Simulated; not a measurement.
**Single-point calculation of LaBr3**

- system: LaBr3 (P6₃/m, 8 atoms in the cell)
- method: DFT PBE, scalar-relativistic, plane waves, PAW, no spin polarisation

The structure derives from an entry of the Crystallography Open Database. Figures and captions count atoms from 1; the log counts them from 0 in places.

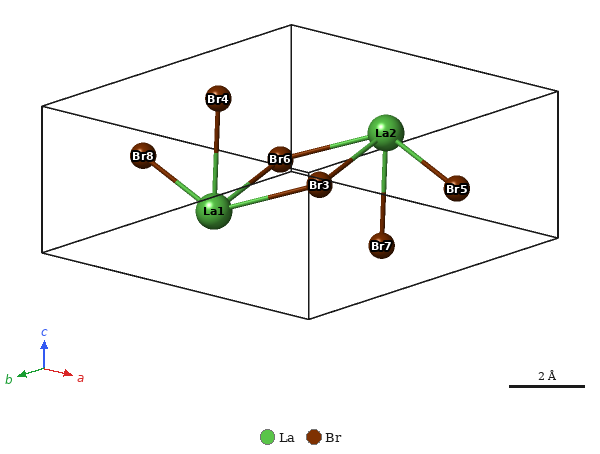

The input geometry (ball-and-stick view of the cell of the calculation, seen at an oblique angle; atoms are numbered from 1 in the order of the input). Near neighbours in the crystal (not all of them lie inside the picture): La has 9 Br at 3.09 to 3.16 Å; Br has 3 La at 3.09 to 3.16 Å.

## The input
```yaml
crystal:
  lattice:
    - [7.9648, 0.0, 0.0]
    - [-3.9824, 6.8977191361, 0.0]
    - [0.0, 0.0, 4.5119]
  atoms:
    - { symbol: La, position: [0.3333333333, 0.6666666667, 0.25] }
    - { symbol: La, position: [0.6666666667, 0.3333333333, 0.75] }
    - { symbol: Br, position: [0.38506, 0.29878, 0.25] }
    - { symbol: Br, position: [0.08628, 0.38506, 0.75] }
    - { symbol: Br, position: [0.70122, 0.08628, 0.25] }
    - { symbol: Br, position: [0.61494, 0.70122, 0.75] }
    - { symbol: Br, position: [0.91372, 0.61494, 0.25] }
    - { symbol: Br, position: [0.29878, 0.91372, 0.75] }
basis:
  ecutwfc: 500
  fft_grid_basis: typed
kpoints:
  mp_grid: { grid: [6, 6, 6] }
hamiltonian:
  xc: pbe
scf:
  occupations: { method: gaussian, width: 0.05 }
output:
  forces: true
  stress: true
  eigenvalues: true
  bader: true
  write_density: true
  volumetric_format: npy
  elf: true
```

Hardware: 2 threads of Arm Neoverse V2, 24 GiB of memory available, shared host.

Launch command:
```bash
dft run input.yaml --threads 2 --pin off --max-ram 4096MiB --backend cpu --events-out ev --progress --plain --runs-dir out
```

## What the program printed
```
Engine: dft, aarch64-unknown-linux-gnu
Pseudopotentials: kind: paw
Pseudopotential: La, paw, valence charge 11, recommended cutoff 420 eV (normal), La.paw
Pseudopotential: Br, paw, valence charge 7, recommended cutoff 420 eV (normal), Br.paw
Functional definition: PBE
  parameter kappa = 0.804
  parameter beta = 0.06672455060314922
  exchange = pbe_x(kappa = kappa, mu = beta*pi^2/3)
  correlation = pbe_c(beta = beta)
Crystal: 8 atoms, lattice volume = 247.879 Å³
Basis set: ecut = 500 eV, 6299 PW (Γ), exchange–correlation on 120×120×72 points (8 copies of the dense FFT grid, shifted against one another)
Bands: 40, of which v1, the nominal top of the filled ones, is band 32 counted from 1 (31 counted from 0)
Symmetry: 12 space group operations
Space group: P63/m (ITA 176), of the structure as read, at distance tolerance 6.3e-5 Å
k-points: 32 of 216
Non-local potential: La, projectors of the file, l = 0: 3, l = 1: 2, l = 2: 2, l = 3: 3
Non-local potential: Br, projectors of the file, l = 0: 2, l = 1: 2, l = 2: 2
PAW form: soft (Blöchl's): semilocal exchange-correlation on the pseudo side does not see the compensation charge
PAW one-centre angular grid: La, 590 points (default); XC on 64 Gauss nodes
PAW one-centre angular grid: Br, 110 points (default); XC on 64 Gauss nodes
Initial density: superposition of atomic densities (neutral atoms: chi_scale 0, normalization atom), corrected by the library's trained network
Initial wavefunctions: pseudopotential atomic-orbital guess
Functional: x = pbe(κ = 0.804, μ = 0.2195149727645171), c = pbe(β = 0.06672455060314922)
SCF iter   1: F=—  HF=-29215.401903 eV  |F-HF|=—  |Δ(HF+E_count)|=         —  Δρ=2.68e-3  dr2=5.46e-3  ethr=1.77e-3  ⟨swp⟩=6.7  Hψ=5589  notcnv=0
preconditioner: auto → Resta (q_TF=auto, 2.177 Å⁻¹)  ε∞=4.4  [insulator: Δε(μ)=3.101 eV  Ē_g=9.871 eV  σ=0.050 eV  W_gap=1.00  n_scr=44 (ndim 8)  ℏωp=18.3 eV  f_vac=0.070  D(μ)=0.00/eV (n_scr^D=0)  ε∞_Penn≈4.4]
SCF iter   2: F=—  HF=-29215.409837 eV  |F-HF|=—  |Δ(HF+E_count)|=   7.93e-3  Δρ=1.50e-3  dr2=1.64e-3  ethr=8.53e-6  ⟨swp⟩=2.7  Hψ=3127  notcnv=0
SCF iter   3: F=—  HF=-29215.414400 eV  |F-HF|=—  |Δ(HF+E_count)|=   4.56e-3  Δρ=1.74e-4  dr2=7.50e-5  ethr=2.56e-6  ⟨swp⟩=2.0  Hψ=2240  notcnv=0
SCF iter   4: F=—  HF=-29215.414595 eV  |F-HF|=—  |Δ(HF+E_count)|=   1.96e-4  Δρ=4.89e-5  dr2=3.58e-6  ethr=1.17e-7  ⟨swp⟩=2.0  Hψ=2319  notcnv=0
SCF iter   5: F=—  HF=-29215.414605 eV  |F-HF|=—  |Δ(HF+E_count)|=   9.92e-6  Δρ=8.08e-6  dr2=1.75e-7  ethr=5.60e-9  ⟨swp⟩=2.0  Hψ=2240  notcnv=0
SCF iter   6: F=-29215.414606 eV  HF=-29215.414606 eV  |F-HF|=1.85e-8  |Δ(HF+E_count)|=   3.10e-7  Δρ=1.99e-6  dr2=1.24e-8  ethr=1.56e-10  ⟨swp⟩=9.2  Hψ=6597  notcnv=0
SCF 1 converged in 6 iterations: F = -29215.414606 eV  dr2 = 1.24e-8
  greatest PAW one-centre occupation: 0.972 electrons in one spin orbital (limit 2), on the La atom at site 1 (counted from 0), in its partial waves of l = 0
SCF converged after 6 iterations
Free energy (F): -29215.414606 eV
Harris-Foulkes:  -29215.414606 eV  (|F-HF|=1.85e-8)
Internal energy: -29215.414606 eV  (E = F + TS)
E sigma→0 (E₀):  -29215.414606 eV
Fermi energy:    6.127194 eV
--- Per-component energies (eV) ---
  E_band       = -230.759510
  E_kinetic    = 1183.168376
  E_local      = -2371.050868  (includes V_loc(G=0)·N_el)
  E_nonlocal   = 615.254662
  E_hartree    = 729.406748
  E_xc         = -1866.761567
  E_vxc        = -917.945556  (∫ρ·V_xc dr)
  E_paw        = -24314.247417  (= ΣΔE_a)
  E_vpaw       = -198.999333  (= ΣTr[D̂ρ^β])
  E_aug_tail   = -0.000000  (compensation charges beyond the density's cutoff)
  E_ewald      = -3191.184540
  E_smearing   = -0.000000  (= −TS)
  E_closure    = -0.000000  (closes the sum)
  Σ components = -29215.414606   (vs F -29215.414606, Δ=0.00e0)
--- Forces (eV/Å), atoms counted from 1 ---
  atom   1  La     0.00000000     0.00000000     0.00000000
  atom   2  La    -0.00000000    -0.00000000    -0.00000000
  atom   3  Br    -0.02469575    -0.01681432     0.00000000
  atom   4  Br     0.00221375    -0.02979431     0.00000000
  atom   5  Br     0.02690950    -0.01297999     0.00000000
  atom   6  Br     0.02469575     0.01681432     0.00000000
  atom   7  Br    -0.00221375     0.02979431    -0.00000000
  atom   8  Br    -0.02690950     0.01297999    -0.00000000
  max |Σ_I F_I| component: 6.94e-18 eV/Å
--- Stress (GPa, compression-positive) ---
        1.278589       0.000000       0.000000
       -0.000000       1.278589       0.000000
        0.000000       0.000000       1.206862
  P = ⅓ Tr σ = 1.2547 GPa (12.547 kbar)
--- Band table (eV; the first three rows and the last of 32) ---
  k-point 0: bands = ["-26.9036", "-26.8973", "-10.9463", "-10.9463", "-10.7121", "-10.7121", "-10.5448", "-10.5163", "-9.3134", "-8.4794", "-8.4794", "-8.4647", "-8.2185", "-8.2185", "1.3861", "1.6944", "2.0507", "2.0507", "2.5280", "2.6419", "2.6419", "2.8398", "2.8398", "2.9557", "2.9557", "3.1494", "3.6326", "3.6326", "4.0186", "4.4984", "4.5932", "4.5932", "7.7007", "7.7419", "7.7419", "7.7565", "7.8207", "7.8592", "7.8592", "7.8636"]
  k-point 1: bands = ["-26.9009", "-26.8955", "-10.8954", "-10.8954", "-10.7020", "-10.6895", "-10.6850", "-10.6850", "-9.0719", "-8.5197", "-8.5197", "-8.3591", "-8.2875", "-8.2875", "1.4423", "1.8974", "2.0440", "2.0440", "2.0882", "2.0882", "2.5818", "2.8826", "2.8826", "3.1556", "3.4646", "3.4646", "3.7024", "3.7024", "3.9791", "4.0719", "4.4120", "4.4120", "7.6917", "7.7311", "7.7754", "7.7754", "7.8219", "7.8219", "7.8232", "7.8504"]
  k-point 2: bands = ["-26.8952", "-26.8921", "-10.9657", "-10.9400", "-10.7730", "-10.7730", "-10.6410", "-10.6410", "-8.6485", "-8.5898", "-8.5898", "-8.4466", "-8.4466", "-8.2377", "1.6370", "1.7612", "1.7612", "1.9353", "1.9353", "2.3419", "2.7854", "2.9127", "2.9332", "2.9332", "3.5406", "3.6686", "3.6686", "3.7956", "3.8374", "3.8374", "4.1576", "4.1576", "7.6664", "7.6780", "7.8055", "7.8055", "7.8247", "7.8249", "7.8249", "7.8364"]
  k-point 31: bands = ["-26.8914", "-26.8914", "-11.1040", "-11.1040", "-10.6680", "-10.6680", "-10.5981", "-10.5981", "-8.6836", "-8.6836", "-8.5809", "-8.5809", "-8.2242", "-8.2242", "1.3784", "1.3784", "1.7734", "1.7734", "2.0949", "2.0949", "2.9876", "2.9876", "3.0805", "3.0805", "3.3756", "3.3756", "3.7026", "3.7026", "4.2128", "4.2128", "4.2214", "4.2214", "7.7113", "7.7113", "7.7742", "7.7742", "7.8013", "7.8013", "7.8235", "7.8235"]
--- Bader charges: 8 sites ---
  site symbol  charge [e]  shift [e]
     0     La      1.9328     0.0000
     1     La      1.9328     0.0000
     2     Br     -0.6443     0.0000
     3     Br     -0.6443     0.0000
     4     Br     -0.6443     0.0000
     5     Br     -0.6443     0.0000
     6     Br     -0.6443     0.0000
     7     Br     -0.6443     0.0000
  estimated error of the sums over rays = 3.6e-4 e
```

## Key numbers

```json
{"quantity": "outcome", "value": "converged"}
{"quantity": "space group (tolerance 0.01 Å)", "value": "P6₃/m (176)"}
{"quantity": "electrons treated", "value": "64"}
{"quantity": "free energy", "value": "−29215.4146 eV"}
{"quantity": "Fermi energy", "value": "6.127 eV"}
{"quantity": "gap on the k-point mesh", "value": "3.07 eV"}
{"quantity": "pressure", "value": "1.25 GPa"}
{"quantity": "largest force (length of the vector)", "value": "0.030 eV/Å"}
{"quantity": "wall time", "value": "32 s (CPU time 63 s)"}
{"quantity": "peak memory", "value": "0.71 GiB"}
```
